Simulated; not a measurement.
## AlPO4 (I-4): G0W0 under other settings

Aim: change settings of a G0W0 run on AlPO4 (I-4) and see what moves.

Method: G0W0 on LDA, plane waves, PAW; PAW set soft_1.

In doubt: masses and optical values from hybrid runs of this build are listed as unsure (step 3), which bears on the screening that GW takes from such a start.

### 1. The starting structure

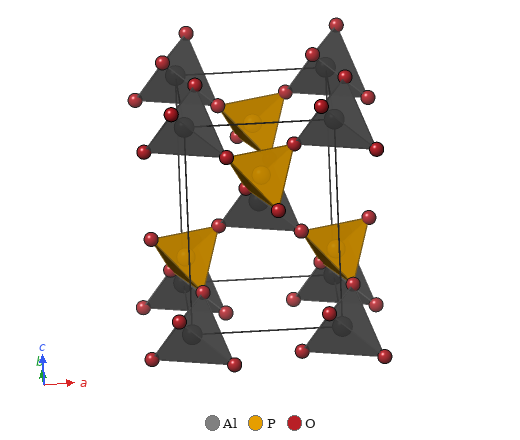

The starting structure, seen slightly off an axis (aluminium grey, phosphorus orange, oxygen red). This picture shows the conventional cell, with its axes. Some periodic images of atoms are drawn too.

As a file:

```cif
data_structure
_symmetry_space_group_name_H-M 'I-4'
_symmetry_Int_Tables_number 82
_cell_length_a 5.0207
_cell_length_b 5.0207
_cell_length_c 7.3782
_cell_angle_alpha 90.000
_cell_angle_beta 90.000
_cell_angle_gamma 90.000
_cell_volume 185.99
loop_
_atom_site_label
_atom_site_type_symbol
_atom_site_symmetry_multiplicity
_atom_site_Wyckoff_symbol
_atom_site_fract_x
_atom_site_fract_y
_atom_site_fract_z
_atom_site_occupancy
Al1 Al 2 a 0.00000 0.00000 0.00000 1
P1 P 2 c 0.00000 0.50000 0.25000 1
O1 O 8 g 0.23053 0.59440 0.36758 1
```

The cell and positions are those that the Materials Project relaxed with its own functionals (PBE, PBE+U or r2SCAN), kept fixed.

### 2. The base run: 4×4×4 mesh, 342 empty bands, screening to 138 eV, PAW set soft_1 files

Now the one-shot GW correction: screening in the RPA, then the self-energy of the levels asked for. This step takes PAW set soft_1 files.

input.yaml reads:

```yaml
crystal:
  lattice:
    - [-2.5103561541, 2.5103561541, 3.6890807833]
    - [2.5103561541, -2.5103561541, 3.6890807833]
    - [2.5103561541, 2.5103561541, -3.6890807833]
  atoms:
    - { symbol: Al, position: [0.0, 0.0, 0.0] }
    - { symbol: P, position: [0.75, 0.25, 0.5] }
    - { symbol: O, position: [0.96197863, 0.59811174, 0.82492434] }
    - { symbol: O, position: [0.86294571, 0.03802137, 0.63613311] }
    - { symbol: O, position: [0.7731874, 0.13705429, 0.17507566] }
    - { symbol: O, position: [0.40188826, 0.2268126, 0.36386689] }
kpoints:
  mp_grid: { grid: [4, 4, 4] }
hamiltonian:
  xc: lda
  pseudopotentials: { kind: paw, paw: { folder: soft_1 }, xc_functional: pbe }
scf:
  occupations: { method: fixed }
gw:
  n_empty_bands: 342
  ecut_chi: 138
  qp_bands: [v2, c2]
  qp_kpoints: band_edges
  screening: { model: contour_deformation }
```

Command:

```
$ dft run input.yaml --threads 2 --pin off --max-ram 73728MiB --backend cuda --events-out ev --progress --plain --runs-dir out --devices 1 --max-vram 13GiB
```

Numbers of over 12 decimals in the logs are rounded to 6 here.

The log of the run:

```text
GPUs: using 1 of 1 available (devices: 1).
Engine: dft, x86_64-unknown-linux-gnu
Pseudopotentials: kind: paw
Pseudopotential: Al, paw, valence charge 3, recommended cutoff 420 eV (normal), soft_1/Al.paw
Pseudopotential: P, paw, valence charge 5, recommended cutoff 420 eV (normal), soft_1/P.paw
Pseudopotential: O, paw, valence charge 6, recommended cutoff 420 eV (normal), soft_1/O.paw
Functional definition: SPW92
  exchange = slater_x
  correlation = pw_c
device memory: the entry about to start is reckoned to put 0.8 GiB on a device that reports 45.5 GiB free (of which the cap on the GPU budget leaves the run 13.0 GiB)
GPU FFT provider: cuFFT
GPU libraries: cuBLAS 13.8.2, cuFFT 12.4.0, cuSOLVER 12.3.4
Crystal: 6 atoms, lattice volume = 92.993 Å³
Basis set: ecut = 420 eV, 1849 PW (Γ)
Bands: 22, of which v1, the nominal top of the filled ones, is band 16 counted from 1 (15 counted from 0)
Symmetry: 4 space group operations
Space group: I-4 (ITA 82), of the structure as read, at distance tolerance 4.5e-5 Å
k-points: 14 of 64 (time reversal used)
Non-local potential: Al, projectors of the file, l = 0: 2, l = 1: 2, l = 2: 1
Non-local potential: P, projectors of the file, l = 0: 2, l = 1: 2, l = 2: 1
Non-local potential: O, projectors of the file, l = 0: 2, l = 1: 2, l = 2: 1
PAW form: soft (Blöchl's): semilocal exchange-correlation on the pseudo side does not see the compensation charge
PAW frozen core: Al, regenerated for the run's functional, and the local potential with it (the file was generated under x = pbe(κ = 0.804, μ = 0.219515), c = pbe(β = 0.066725))
PAW frozen core: P, regenerated for the run's functional, and the local potential with it (the file was generated under x = pbe(κ = 0.804, μ = 0.219515), c = pbe(β = 0.066725))
PAW frozen core: O, regenerated for the run's functional, and the local potential with it (the file was generated under x = pbe(κ = 0.804, μ = 0.219515), c = pbe(β = 0.066725))
PAW one-centre angular grid: Al, 110 points (default); XC on 64 Gauss nodes
PAW one-centre angular grid: P, 110 points (default); XC on 64 Gauss nodes
PAW one-centre angular grid: O, 110 points (default); XC on 64 Gauss nodes
Initial density: superposition of atomic densities (chi_scale 0.1, normalization cell, long waves kept (reshape's long-wave potential 0.00 eV rms))
Initial wavefunctions: pseudopotential atomic-orbital guess
GPU buffer pool allocated for 46656 grid points (all kernels)
GPU transforms: local potential and band sums: pruned to the plane-wave sphere, on 36×36×36
Functional: x = slater, c = lda
SCF iter   1: F=—  HF=-3469.267901 eV  |F-HF|=—  |Δ(HF+E_count)|=         —  Δρ=1.15e-1  dr2=1.08e1  ethr=3.10e-3  ⟨swp⟩=5.5  Hψ=1611  notcnv=0  defer=41
[...]
NSCF: frozen V_eff on 1 k-points
SCF converged after 7 iterations
Free energy (F): -3465.888687 eV
Harris-Foulkes:  -3465.888687 eV  (|F-HF|=2.20e-8)
Internal energy: -3465.888687 eV  (E = F + TS)
E sigma→0 (E₀):  -3465.888687 eV
Fermi energy:    0.141935 eV
--- Per-component energies (eV) ---
  E_band       = -213.687256
  E_kinetic    = 785.371731
  E_local      = -2463.972084  (includes V_loc(G=0)·N_el)
  E_nonlocal   = 260.298424
  E_hartree    = 927.809066
  E_xc         = -393.322011
  E_vxc        = -455.596353  (∫ρ·V_xc dr)
  E_paw        = -1585.955772  (= ΣΔE_a)
  E_vpaw       = -195.402634  (= ΣTr[D̂ρ^β])
  E_aug_tail   = 0.003257  (compensation charges beyond the density's cutoff)
  E_ewald      = -996.682051
  E_core_change = 0.560754  (= ΣΔE_core)
  E_smearing   = -0.000000  (= −TS)
  E_closure    = -0.000000  (closes the sum)
  Σ components = -3465.888687   (vs F -3465.888687, Δ=0.00e0)
--- Band table (eV; the first three rows and the last of 14) ---
  k-point 0: bands = [... 12 lower, -1.5760, -0.4258, 0.1419, 0.1419, 5.7755, 8.7758, 10.3606, 10.3606, ... 2 higher]
  k-point 1: bands = [... 12 lower, -1.6480, -0.3763, -0.0200, 0.0239, 6.9015, 9.2966, 9.5599, 10.1163, ... 2 higher]
  k-point 2: bands = [... 12 lower, -1.4408, -0.4064, -0.1540, -0.1426, 8.5700, 9.1635, 9.9671, 10.0247, ... 2 higher]
  k-point 13: bands = [... 12 lower, -1.9526, -0.7281, -0.1291, -0.1291, 8.4413, 8.9465, 10.1060, 10.1060, ... 2 higher]
--- G₀W₀: contour deformation, 6 samples at zero and on the imaginary axis and 2 off it, 64 q-points, 342 empty bands' worth ---
  eigenvalues of the whole cell's RPA ε∞ on this k-mesh (on a slab, of 1 + 4πα/V) = 2.0890, 2.0890, 2.0980; static W/v taken at q = 0 is 0.478018
  bands read: the sum over 358 bands ends inside a degenerate multiplet in 1 slot, whose members it reads at an even weight; the widest, k=13: bands 358 to 359 (counted from 1) at 1/2 each
  gw.qp_kpoints: band_edges: 14 of 14 stored k-points solved, in 1 pass; an edge of the gap read off the rows below is read off those points alone
    ik  band        ε_KS         Σx   Σc(E_QP)       V_xc       Z   E_QP_lin       E_QP  E_QP is
     0    15      0.1419   -26.5342     3.9902   -20.7517  0.8056    -1.6781    -1.6503  root
     0    16      0.1419   -26.5342     3.9902   -20.7517  0.8056    -1.6781    -1.6503  root
     0    17      5.7755    -6.0216    -3.0414   -10.5292  0.8774     7.2529     7.2417  root
     0    18      8.7758    -6.2277    -3.8102   -12.0328  0.8626    10.7961    10.7706  root
     1    15     -0.0200   -26.4417     4.0083   -20.6206  0.8050    -1.8618    -1.8328  root
     1    16      0.0239   -26.5151     4.0021   -20.7111  0.8052    -1.8063    -1.7780  root
     1    17      6.9015    -6.4888    -3.0692   -11.1217  0.8717     8.4789     8.4652  root
     1    18      9.2966    -6.7060    -4.0002   -12.7947  0.8589    11.4147    11.3850  root
[...]
13    15     -0.1291   -26.3857     3.9991   -20.5734  0.8048    -1.9714    -1.9423  root
    13    16     -0.1291   -26.3857     3.9991   -20.5734  0.8048    -1.9714    -1.9423  root
    13    17      8.4413    -5.4846    -3.1728   -10.2645  0.8703    10.0644    10.0483  root
    13    18      8.9465    -7.6226    -3.3299   -12.8334  0.8575    10.8508    10.8274  root
```

Elapsed: 43 s, on 1 × NVIDIA H100 80GB HBM3 (shared by 6 runs) with 2 threads of AMD EPYC 7R13 (Zen 3), shared host; peak memory 1.5 GiB; 64 s of CPU time.

Reading the cycles: dr2 is the Hartree energy of the density residual (eV), the measure of convergence; HF is the Harris–Foulkes estimate of the energy, which meets the free energy F at convergence.

This step gave:

```
bands summed                                 : 358
RPA ε∞ on this mesh (eigenvalues)            : 2.089, 2.089, 2.098
plane waves in the screening matrix          : 331
q-points in the mesh                         : 64
G0W0 gap on the mesh                         : 8.892 eV
k of the valence top                         : 0, 0, 0
k of the conduction bottom                   : 0, 0, 0
starting gap on the mesh                     : 5.634 eV
Z at the valence top                         : 0.8056
Z at the conduction bottom                   : 0.8774
least direct G0W0 gap on the computed points : 8.892 eV
```

The gap on the mesh goes from 5.63 eV to 8.89 eV, a correction of +3.26 eV. Between the two edge states, bare exchange in place of the xc potential would open the gap by 10.29 eV, and correlation takes back 7.03 eV.

### 3. Variant: starting point

This step: G0W0 on Hartree-Fock, plane waves, PAW; PAW set soft_1.

input.yaml, as its differences from that of step 2:

```diff
@@ -15,4 +15,4 @@
 hamiltonian:
-  xc: lda
-  pseudopotentials: { kind: paw, paw: { folder: soft_1 }, xc_functional: pbe }
+  xc: hf
+  pseudopotentials: { kind: paw, paw: { folder: soft_1 } }
 scf:
@@ -20,4 +20,4 @@
 gw:
-  n_empty_bands: 342
-  ecut_chi: 138
+  n_empty_bands: 211
+  ecut_chi: 100
   qp_bands: [v2, c2]
```

The log of the run:

```text
GPUs: using 1 of 1 available (devices: 1).
[...]
davidson cushion auto → on  (no smearing: the cushion is to keep the highest requested band from converging to the state above it; pin scf.eigensolver.cushion to override)
[...]
GPU FFT provider: cuFFT
GPU libraries: cuBLAS 13.8.2, cuFFT 12.4.0, cuSOLVER 12.3.4
Crystal: 6 atoms, lattice volume = 92.993 Å³
Basis set: ecut = 420 eV, 1849 PW (Γ)
Bands: 22, of which v1, the nominal top of the filled ones, is band 16 counted from 1 (15 counted from 0)
Symmetry: 4 space group operations
[...]
k-points: 14 of 64 (time reversal used)
[...]
GPU buffer pool allocated for 46656 grid points (all kernels)
[...]
SCF iter   1: F=—  HF=-3512.675243 eV  |F-HF|=—  |Δ(HF+E_count)|=         —  Δρ=1.30e-1  dr2=1.37e1  ethr=1.00e-1  ⟨swp⟩=5.4  Hψ=1131  notcnv=0
[...]
SCF iter   5: F=-3508.878372 eV  HF=-3508.878557 eV  |F-HF|=1.86e-4  |Δ(HF+E_count)|=   1.05e-3  Δρ=5.86e-4  dr2=3.66e-4  ethr=1.07e-5  ⟨swp⟩=4.0  Hψ=979  notcnv=0
SCF 1 stopped early in 5 iterations: F = -3508.878372 eV  dr2 = 3.66e-4
[...]
GPU FFT provider: cuFFT
GPU libraries: cuBLAS 13.8.2, cuFFT 12.4.0, cuSOLVER 12.3.4
[...]
GPU buffer pool allocated for 46656 grid points (all kernels)
[...]
Free energy (F): -3515.357470 eV
Frozen-core exchange: fock
[...]
Internal energy: -3515.357470 eV  (E = F + TS)
E sigma→0 (E₀):  -3515.357470 eV
Fermi energy:    -5.462122 eV
[...]
--- Band table (eV; the first three rows and the last of 14) ---
  k-point 0: bands = [... 12 lower, -7.3148, -6.1518, -5.4621, -5.4621, 10.3058, 14.4561, 16.7800, 16.7800]
  k-point 1: bands = [... 12 lower, -7.4655, -6.0787, -5.6578, -5.5998, 11.4582, 14.8537, 15.3577, 15.8487]
  k-point 2: bands = [... 12 lower, -7.3628, -6.1333, -5.7929, -5.7875, 13.1202, 13.9395, 15.8017, 16.2523]
  k-point 13: bands = [... 12 lower, -7.9405, -6.5297, -5.7636, -5.7636, 13.0524, 13.7924, 15.7172, 15.7172]
  guard bands above this table: 2 of the run's 22 bands. The solve was not asked for them (output.publish_guard_bands: true or output.eigenvalues: true publishes all)
[...]
0    15     -5.4621   -26.7275     2.4845   -26.7194  0.9089    -2.9967    -2.9857  root
     0    16     -5.4621   -26.7275     2.4845   -26.7194  0.9089    -2.9967    -2.9857  root
     0    17     10.3058    -3.6555    -1.8270    -3.6630  0.9499     8.4900     8.4863  root
     0    18     14.4561    -4.0519    -2.1807    -4.0579  0.9432    12.2872    12.2814  root
     1    15     -5.6578   -26.6389     2.4825   -26.6311  0.9087    -3.1942    -3.1832  root
     1    16     -5.5998   -26.7213     2.4859   -26.7132  0.9088    -3.1331    -3.1220  root
     1    17     11.4582    -3.6518    -1.7905    -3.6564  0.9491     9.6760     9.6724  root
     1    18     14.8537    -2.6367    -1.9404    -2.6403  0.9488    12.9215    12.9169  root
[...]
13    15     -5.7636   -26.6166     2.4774   -26.6086  0.9087    -3.3053    -3.2943  root
    13    16     -5.7636   -26.6166     2.4774   -26.6086  0.9087    -3.3053    -3.2943  root
    13    17     13.0524    -3.2234    -1.7880    -3.2263  0.9486    11.2711    11.2673  root
    13    18     13.7924    -3.8077    -1.7578    -3.8099  0.9470    12.0404    12.0367  root
```

Run time: 28 s. Hardware: 1 × NVIDIA H100 80GB HBM3 (shared by 6 runs) with 2 threads; peak memory 1.6 GiB.

The G0W0 gap on the mesh is 11.472 eV.

Against the base:

```tsv
setting	base	variant
start	LDA	Hartree-Fock
empty bands	342	211
screening cutoff (eV)	138	100
```

```tsv
quantity	variant	base
starting gap on the mesh	15.768	5.634
G0W0 gap on the mesh	11.472	8.892
least direct G0W0 gap on the computed points	11.472	8.892
Z at the valence top	0.909	0.806
Z at the conduction bottom	0.950	0.877
```

### 4. Variant: accuracy level

This step: G0W0 on LDA, plane waves, PAW; PAW set soft_1.

input.yaml, as its differences from that of step 3:

```diff
@@ -15,4 +15,4 @@
 hamiltonian:
-  xc: hf
-  pseudopotentials: { kind: paw, paw: { folder: soft_1 } }
+  xc: lda
+  pseudopotentials: { kind: paw, paw: { folder: soft_1 }, xc_functional: pbe }
 scf:
@@ -25 +25,2 @@
   screening: { model: contour_deformation }
+accuracy: high
```

The log of the run:

```text
GPUs: using 1 of 1 available (devices: 1).
[...]
GPU FFT provider: cuFFT
GPU libraries: cuBLAS 13.8.2, cuFFT 12.4.0, cuSOLVER 12.3.4
Crystal: 6 atoms, lattice volume = 92.993 Å³
Basis set: ecut = 420 eV, 1849 PW (Γ)
Bands: 22, of which v1, the nominal top of the filled ones, is band 16 counted from 1 (15 counted from 0)
Symmetry: 4 space group operations
[...]
k-points: 14 of 64 (time reversal used)
[...]
GPU buffer pool allocated for 91125 grid points (all kernels)
[...]
SCF iter   1: F=—  HF=-3469.267912 eV  |F-HF|=—  |Δ(HF+E_count)|=         —  Δρ=1.15e-1  dr2=1.08e1  ethr=3.10e-3  ⟨swp⟩=5.5  Hψ=1608  notcnv=0  defer=44
[...]
SCF iter   7: F=-3465.888691 eV  HF=-3465.888691 eV  |F-HF|=2.80e-8  |Δ(HF+E_count)|=   9.05e-7  Δρ=1.60e-5  dr2=6.73e-8  ethr=3.13e-10  ⟨swp⟩=12.3  Hψ=2015  notcnv=0
SCF 1 converged in 7 iterations: F = -3465.888691 eV  dr2 = 6.73e-8
[...]
NSCF: frozen V_eff on 14 k-points, pencils in batches of 32, up to order 88
[...]
G₀W₀ screening: q 1/14
[... further progress lines ...]
[...]
SCF converged after 7 iterations
Free energy (F): -3465.888691 eV
[...]
Internal energy: -3465.888691 eV  (E = F + TS)
E sigma→0 (E₀):  -3465.888691 eV
Fermi energy:    0.141902 eV
[...]
--- Band table (eV; the first three rows and the last of 14) ---
  k-point 0: bands = [... 12 lower, -1.5761, -0.4258, 0.1419, 0.1419, 5.7755, 8.7758, 10.3606, 10.3606, ... 2 higher]
  k-point 1: bands = [... 12 lower, -1.6480, -0.3763, -0.0201, 0.0238, 6.9015, 9.2966, 9.5599, 10.1163, ... 2 higher]
  k-point 2: bands = [... 12 lower, -1.4408, -0.4065, -0.1540, -0.1427, 8.5700, 9.1635, 9.9671, 10.0247, ... 2 higher]
  k-point 13: bands = [... 12 lower, -1.9526, -0.7281, -0.1291, -0.1291, 8.4413, 8.9465, 10.1060, 10.1060, ... 2 higher]
[...]
0    15      0.1419   -26.5342     4.1493   -20.7517  0.8083    -1.5142    -1.4913  root
     0    16      0.1419   -26.5342     4.1493   -20.7517  0.8083    -1.5142    -1.4913  root
     0    17      5.7755    -6.0216    -3.0261   -10.5292  0.8785     7.2685     7.2569  root
     0    18      8.7758    -6.2277    -3.7324   -12.0328  0.8631    10.8764    10.8485  root
     1    15     -0.0201   -26.4418     4.1656   -20.6206  0.8076    -1.6995    -1.6756  root
     1    16      0.0238   -26.5151     4.1606   -20.7111  0.8079    -1.6429    -1.6195  root
     1    17      6.9015    -6.4888    -3.0333   -11.1217  0.8727     8.5156     8.5011  root
     1    18      9.2966    -6.7060    -3.9180   -12.7947  0.8595    11.4997    11.4672  root
[...]
13    15     -0.1291   -26.3857     4.1575   -20.5734  0.8075    -1.8080    -1.7839  root
    13    16     -0.1291   -26.3857     4.1575   -20.5734  0.8075    -1.8080    -1.7839  root
    13    17      8.4413    -5.4846    -3.1236   -10.2645  0.8709    10.1149    10.0975  root
    13    18      8.9465    -7.6226    -3.2554   -12.8334  0.8586    10.9276    10.9018  root
```

Wall time 13 s (1 × NVIDIA H100 80GB HBM3 (shared by 6 runs) with 2 threads); peak memory 1.2 GiB.

The G0W0 gap on the mesh is 8.748 eV.

Against the base:

```tsv
setting	base	variant
empty bands	342	211
screening cutoff (eV)	138	100
accuracy	-	high
```

```tsv
quantity	variant	base
starting gap on the mesh	5.634	5.634
G0W0 gap on the mesh	8.748	8.892
least direct G0W0 gap on the computed points	8.748	8.892
Z at the valence top	0.808	0.806
Z at the conduction bottom	0.878	0.877
```

### 5. Summary of results

```yaml
base: 8.89 eV, 43 s
starting_point: 11.47 eV, 28 s
accuracy_level: 8.75 eV, 13 s
```

What this shows: Starting point: the gap moves by +2.58 eV. The variant differs from the base in start, empty bands and screening cutoff together, so the change can't be laid to one of them. Accuracy level: the gap moves by −0.14 eV and the time by a factor of 0.30. The variant differs from the base in empty bands, screening cutoff and accuracy together, so the change can't be laid to one of them. All runs here use a coarse mesh and modest cutoffs; they test settings and are not final values.

[Paths, hosts, dates, memory and timing lines, banners, echoed tables and standing remarks are left out of the program output.]

[Logs are printed without paths, hosts, clocks, repeated set-up lines and the standing remarks that a program may print on its own settings, such as how far it seeks lower states.]

[Runs of the session that timed out or met a known fault of the program may be left out.]

[Cells called generated may have been cut or substituted from an entry of the Crystallography Open Database or the Materials Project.]

[Hosts, paths, dates, database ids (printed as entryN), source tags and the programs' standing remarks are cut or masked in the printed files.]
